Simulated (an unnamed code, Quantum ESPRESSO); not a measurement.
# BP (F-43m): from the cell to the phonon bands

Aim: the phonon dispersion of BP (F-43m), checked by a second program.

Method: DFT LDA, scalar-relativistic, plane waves, PseudoDojo norm-conserving pseudopotentials, in Quantum ESPRESSO 7.5.

**What experiment says.**

For BP, zinc blende (metal-flux-grown single crystal, 100 K), “Thermal expansion coefficients of high thermal conducting BAs and BP materials” (2019, arxiv:1906.04101) gives, by single-crystal XRD (Mo K-alpha): lattice constant a (cubic a at 100 K) 4.5383 ± 0.0008 Å.

For BP, zinc blende (synthetic BP; powder or crystal not specified, 300 K), “Boron phosphide under pressure: in situ study by Raman scattering and X-ray diffraction” (2015, arxiv:1505.05714) gives, by Raman scattering, 514.5 nm, backscattering: Raman mode (TO at Gamma (T2), ambient spectrum) 794 cm⁻¹ [very weak band; the pressure fit in the same paper quotes about 797 cm-1].

### 1. Set-up

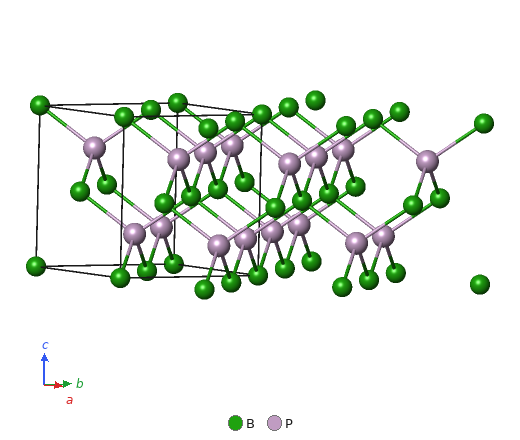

The cell as given, slightly off an axis (boron green, phosphorus pink). 2×2×1 cells are drawn. This picture shows the conventional cell, with its axes. Bonds to atoms that aren't drawn are left out. Some periodic images of atoms are drawn too.

### 2. A probe with smearing

A cheap run with smearing and empty bands tells whether the crystal has a gap, which decides between fixed occupations and smearing later on.

Contents of probe.in:

```
 &control
    calculation='scf',
    prefix='x',
    outdir='./tmp',
    pseudo_dir='./pseudo',
    tprnfor=.true.,
    tstress=.true.,
    verbosity='high',
 /
 &system
    ibrav=0,
    nat=2,
    ntyp=2,
    ecutwfc=76.0,
    occupations='smearing',
    smearing='gaussian',
    degauss=0.01,
 /
 &electrons
    conv_thr=1.0d-07,
    mixing_beta=0.7,
    electron_maxstep=100,
 /
ATOMIC_SPECIES
 B      10.8100  B.upf
 P      30.9738  P.upf
CELL_PARAMETERS angstrom
    -2.269000000    0.000000000    2.269000000
     0.000000000    2.269000000    2.269000000
    -2.269000000    2.269000000    0.000000000
ATOMIC_POSITIONS crystal
 B      0.000000000   0.000000000   0.000000000
 P      0.250000000   0.250000000   0.250000000
K_POINTS automatic
 6 6 6 0 0 0
```

Started as:

```console
$ OMP_NUM_THREADS=1 mpirun -n 8 pw.x -nk 8 -in probe.in > probe.out
```

The log of the run:

```text
[banners, grids, parts of the stress and lines that vanish by symmetry left out]
Program PWSCF v.7.5
     Message from routine setup:
     using ibrav=0 with symmetry is DISCOURAGED, use correct ibrav instead
[...]
kinetic-energy cutoff     =      76.0000  Ry
     charge density cutoff     =     304.0000  Ry
     scf convergence threshold =      1.0E-07
[...]
Exchange-correlation= SLA  PW   NOGX NOGC
                           (   1   4   0   0   0   0   0)
[...]
24 Sym. Ops. (no inversion) found
[...]
(     0          1          0      )
                  (     0          0          1      )
[...]
(  0.0000000  1.0000000  0.0000000 )
                  ( -0.0000000 -0.0000000  1.0000000 )
[...]
(     1          0         -1      )
                  (     0          0         -1      )
[...]
(  0.0000000  1.0000000  0.0000000 )
[...]
(    -1          0          1      )
                  (    -1          0          0      )
[...]
( -0.0000000 -0.0000000  1.0000000 )
                  (  0.0000000 -1.0000000 -0.0000000 )
[...]
number of k points=    16  Gaussian smearing, width (Ry)=  0.0100
[...]
End of self-consistent calculation
[...]
the Fermi energy is     9.6466 ev
!    total energy              =     -19.88979683 Ry
[...]
convergence has been achieved in   6 iterations
[...]
atom    1 type  1   force =     0.00000000    0.00000000   -0.00000000
     atom    2 type  2   force =     0.00000000    0.00000000    0.00000000
[...]
Total force =     0.000000     Total SCF correction =     0.000000
[...]
total   stress  (Ry/bohr**3)                   (kbar)     P=      -54.67
[...]
XML data file, charge density, pseudopotentials, collected wavefunctions

   JOB DONE.
```

Run time: 2.5 s. Hardware: 8 MPI ranks of Intel Xeon at 2.70GHz, shared host; 17 s of CPU time.

Read from the output:

```
volume per atom   : 11.68 Å³
pressure          : -5.467 GPa
gap on the k-mesh : 1.315 eV
```

A gap of 1.3 eV opens on this mesh, so the crystal is taken as an insulator; the start stands at -5.5 GPa.

### 3. Relaxation

The harmonic expansion starts where the forces on the atoms vanish, and stress shifts the frequencies, so cell and atoms are relaxed with tight thresholds.

Contents of relax.in:

```
 &control
    calculation='vc-relax',
    prefix='x',
    outdir='./tmp',
    pseudo_dir='./pseudo',
    tprnfor=.true.,
    tstress=.true.,
    forc_conv_thr=2.0d-05,
    etot_conv_thr=1.0d-07,
    nstep=40,
 /
 &system
    ibrav=0,
    nat=2,
    ntyp=2,
    ecutwfc=76.0,
    occupations='fixed',
    nbnd=6,
 /
 &electrons
    conv_thr=1.0d-11,
    mixing_beta=0.7,
    electron_maxstep=100,
 /
 &ions
 /
 &cell
    press_conv_thr=0.2,
 /
ATOMIC_SPECIES
 B      10.8100  B.upf
 P      30.9738  P.upf
CELL_PARAMETERS angstrom
    -2.269000000    0.000000000    2.269000000
     0.000000000    2.269000000    2.269000000
    -2.269000000    2.269000000    0.000000000
ATOMIC_POSITIONS crystal
 B      0.000000000   0.000000000   0.000000000
 P      0.250000000   0.250000000   0.250000000
K_POINTS automatic
 12 12 12 0 0 0
```

Started as:

```console
$ OMP_NUM_THREADS=1 mpirun -n 8 pw.x -nk 8 -in relax.in > relax.out
```

The log of the run:

```text
[banners, grids, parts of the stress and lines that vanish by symmetry left out]
[banner, memory and clock lines left out]
Program PWSCF v.7.5

[...]
kinetic-energy cutoff     =      76.0000  Ry
     charge density cutoff     =     304.0000  Ry
     scf convergence threshold =      1.0E-11
[...]
energy convergence thresh.=      1.0E-07
     force convergence thresh. =      2.0E-05
     press convergence thresh. =      2.0E-01
     Exchange-correlation= SLA  PW   NOGX NOGC
                           (   1   4   0   0   0   0   0)
[...]
24 Sym. Ops. (no inversion) found
[...]
number of k points=    72
[...]
c_bands:  1 eigenvalues not converged
[...]
End of self-consistent calculation
[...]
highest occupied, lowest unoccupied level (ev):     9.0220   10.2201
!    total energy              =     -19.89108219 Ry
[...]
convergence has been achieved in   9 iterations
[...]
atom    1 type  1   force =    -0.00000000   -0.00000000    0.00000000
     atom    2 type  2   force =     0.00000000    0.00000000   -0.00000000
     Total force =     0.000000     Total SCF correction =     0.000000
[...]
total   stress  (Ry/bohr**3)                   (kbar)     P=      -55.94
[...]
number of bfgs steps    =   0
[...]
CELL_PARAMETERS (angstrom)
[...]
ATOMIC_POSITIONS (crystal)
B                0.0000000000       -0.0000000000       -0.0000000000
P                0.2500000000        0.2500000000        0.2500000000
[...]
New effective cutoffs (rho, wfc):  308.61   77.46
[...]
End of self-consistent calculation
[...]
highest occupied, lowest unoccupied level (ev):     9.4119   10.5755
!    total energy              =     -19.89208651 Ry
[...]
convergence has been achieved in   7 iterations
[...]
atom    1 type  1   force =    -0.00000000   -0.00000000    0.00000000
     atom    2 type  2   force =     0.00000000    0.00000000    0.00000000
     Total force =     0.000000     Total SCF correction =     0.000000
[...]
total   stress  (Ry/bohr**3)                   (kbar)     P=       -9.32
[...]
number of bfgs steps    =   1
[...]
CELL_PARAMETERS (angstrom)
[...]
ATOMIC_POSITIONS (crystal)
B                0.0000000000       -0.0000000000       -0.0000000000
P                0.2500000000        0.2500000000        0.2500000000
[...]
New effective cutoffs (rho, wfc):  309.77   77.75
[...]
End of self-consistent calculation
[...]
highest occupied, lowest unoccupied level (ev):     9.4894   10.6462
!    total energy              =     -19.89211257 Ry
[...]
convergence has been achieved in   9 iterations
[...]
atom    1 type  1   force =     0.00000000    0.00000000    0.00000000
     atom    2 type  2   force =     0.00000000   -0.00000000    0.00000000
     Total force =     0.000000     Total SCF correction =     0.000000
[...]
total   stress  (Ry/bohr**3)                   (kbar)     P=        0.45
[...]
number of bfgs steps    =   2
[...]
CELL_PARAMETERS (angstrom)
[...]
ATOMIC_POSITIONS (crystal)
B                0.0000000000       -0.0000000000       -0.0000000000
P                0.2500000000        0.2500000000        0.2500000000
[...]
New effective cutoffs (rho, wfc):  309.72   77.73
[...]
End of self-consistent calculation
[...]
highest occupied, lowest unoccupied level (ev):     9.4859   10.6430
!    total energy              =     -19.89211263 Ry
[...]
convergence has been achieved in   6 iterations
[...]
atom    1 type  1   force =     0.00000000   -0.00000000    0.00000000
     atom    2 type  2   force =    -0.00000000    0.00000000    0.00000000
     Total force =     0.000000     Total SCF correction =     0.000000
[...]
total   stress  (Ry/bohr**3)                   (kbar)     P=       -0.00
[...]
bfgs converged in   4 scf cycles and   3 bfgs steps
[...]
End of BFGS Geometry Optimization
     Final enthalpy           =     -19.8921126345 Ry
     File ./tmp/x.bfgs deleted, as requested
[...]
CELL_PARAMETERS (angstrom)
[...]
ATOMIC_POSITIONS (crystal)
B                0.0000000000       -0.0000000000       -0.0000000000
P                0.2500000000        0.2500000000        0.2500000000
[...]
Final scf calculation at the relaxed structure.
[...]
kinetic-energy cutoff     =      76.0000  Ry
     charge density cutoff     =     304.0000  Ry
     scf convergence threshold =      1.0E-13
[...]
press convergence thresh. =      2.0E-01
     Exchange-correlation= SLA  PW   NOGX NOGC
                           (   1   4   0   0   0   0   0)
[...]
24 Sym. Ops. (no inversion) found
[...]
number of k points=    72
[...]
c_bands:  1 eigenvalues not converged
     c_bands:  1 eigenvalues not converged
[...]
End of self-consistent calculation
[...]
highest occupied, lowest unoccupied level (ev):     9.4860   10.6430
!    total energy              =     -19.89209604 Ry
[...]
convergence has been achieved in  11 iterations
[...]
atom    1 type  1   force =     0.00000000   -0.00000000    0.00000000
     atom    2 type  2   force =     0.00000000    0.00000000    0.00000000
     Total force =     0.000000     Total SCF correction =     0.000000
[...]
total   stress  (Ry/bohr**3)                   (kbar)     P=       -0.14
[...]
XML data file, charge density, pseudopotentials, collected wavefunctions
```

The job ended after 15 s (8 MPI ranks).

Step by step:

| step | energy less that of the first step (eV) | largest force (eV/Å) | pressure (GPa) | volume (Å³) |
| --- | --- | --- | --- | --- |
| 1 | 0.0000 | 0.0000 | -5.59 | 23.36 |
| 2 | -0.0137 | 0.0000 | -0.93 | 22.70 |
| 3 | -0.0140 | 0.0000 | 0.04 | 22.58 |
| 4 | -0.0140 | 0.0000 | 0.00 | 22.58 |
| 5 | -0.0138 | 0.0000 | -0.01 | 22.58 |

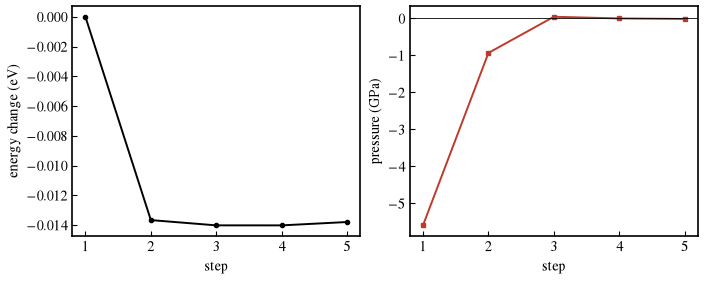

Energy and pressure along the relaxation.

| conventional cell, symmetrised | before | after | change |
| --- | --- | --- | --- |
| a (Å) | 4.538 | 4.487 | -1.1 % |
| b (Å) | 4.538 | 4.487 | -1.1 % |
| c (Å) | 4.538 | 4.487 | -1.1 % |
| volume (Å³/atom) | 11.68 | 11.29 | -3.3 % |

Final coordinates:

```
CELL_PARAMETERS angstrom
-2.24341 0.00000 2.24341
0.00000 2.24341 2.24341
-2.24341 2.24341 0.00000
ATOMIC_POSITIONS crystal
B 0.00000 0.00000 0.00000
P 0.25000 0.25000 0.25000
```

The last row of the table of steps is pw.x's closing run on a basis chosen anew for the final cell, so its energy can jump.

Read from the output:

| Item | Value |
| --- | --- |
| volume per atom | 11.29 Å³ |
| pressure | -0.01400 GPa |
| gap on the k-mesh | 1.157 eV |

The volume changes by -3.3 % from the cell with which this run began.

### 4. Ground state

Perturbation theory inherits every error of the wavefunctions, so the threshold is set near the limit of the arithmetic. With a gap, occupations are fixed, which also allows the response to an electric field.

Contents of scf.in:

```
 &control
    calculation='scf',
    prefix='x',
    outdir='./tmp',
    pseudo_dir='./pseudo',
    tprnfor=.true.,
    tstress=.true.,
 /
 &system
    ibrav=0,
    nat=2,
    ntyp=2,
    ecutwfc=76.0,
    occupations='fixed',
    nbnd=6,
 /
 &electrons
    conv_thr=1.0d-12,
    mixing_beta=0.7,
    electron_maxstep=100,
 /
ATOMIC_SPECIES
 B      10.8100  B.upf
 P      30.9738  P.upf
CELL_PARAMETERS angstrom
    -2.243406875    0.000000000    2.243406875
     0.000000000    2.243406875    2.243406875
    -2.243406875    2.243406875    0.000000000
ATOMIC_POSITIONS crystal
 B      0.000000000   0.000000000   0.000000000
 P      0.250000000   0.250000000   0.250000000
K_POINTS automatic
 12 12 12 0 0 0
```

Started as:

```console
$ OMP_NUM_THREADS=1 mpirun -n 8 pw.x -nk 8 -in scf.in > scf.out
```

The log of the run:

```text
[banners, grids, parts of the stress and lines that vanish by symmetry left out]
[banner, memory and clock lines left out]
Program PWSCF v.7.5

[...]
kinetic-energy cutoff     =      76.0000  Ry
     charge density cutoff     =     304.0000  Ry
     scf convergence threshold =      1.0E-12
[...]
Exchange-correlation= SLA  PW   NOGX NOGC
                           (   1   4   0   0   0   0   0)
[...]
24 Sym. Ops. (no inversion) found
[...]
number of k points=    72
[...]
c_bands:  1 eigenvalues not converged
[...]
End of self-consistent calculation
[...]
highest occupied, lowest unoccupied level (ev):     9.4860   10.6430
!    total energy              =     -19.89209604 Ry
[...]
convergence has been achieved in  10 iterations
[...]
atom    1 type  1   force =     0.00000000    0.00000000    0.00000000
     atom    2 type  2   force =     0.00000000    0.00000000    0.00000000
     Total force =     0.000000     Total SCF correction =     0.000000
[...]
total   stress  (Ry/bohr**3)                   (kbar)     P=       -0.14
[...]
XML data file, charge density, pseudopotentials, collected wavefunctions
```

Run time: 5.7 s. Hardware: 8 MPI ranks.

The cell stands at -0.014 GPa, close enough for phonons.

(Part 1 of 5 ends here.)

[Host names and launcher messages were left out of these logs when they were recorded.]

[Logs are printed without paths, hosts, clocks, repeated set-up lines and the standing remarks that a program may print on its own settings, such as how far it seeks lower states.]

[Hosts, paths, dates, database ids (printed as entryN), source tags and the programs' standing remarks are cut or masked in the printed files.]
